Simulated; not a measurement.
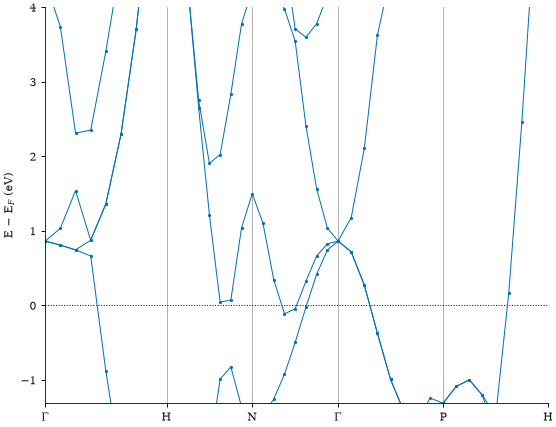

Band structure. Energies are counted from the Fermi level.

Q: Which Bravais lattice do the labels of the path belong to?

A: A body-centred cubic lattice: the path Γ–H–N–Γ–P–H runs through the special points of its Brillouin zone.

The material is bcc Ta, space group Im-3m, 1 atom in the primitive cell; cubic a = 3.303 Å.

Method: r2SCAN, all-electron LAPW, no spin polarisation, no spin-orbit coupling, 11×11×11 k mesh, Fermi-Dirac smearing of 0.05 eV.

Q: Metal, semiconductor or insulator?

A: A metal: bands cross the Fermi level along this path.

Spin-orbit coupling is left out, which matters for Ta. Bands are joined in order of energy, so crossings between the computed points show as kinks or gaps.

Run time: the r2SCAN band structure behind this needed 9.5 s on one thread of Intel Xeon Platinum 8488C (Sapphire Rapids), with a peak memory of 0.37 GiB. The host was shared, and the program was a development build.
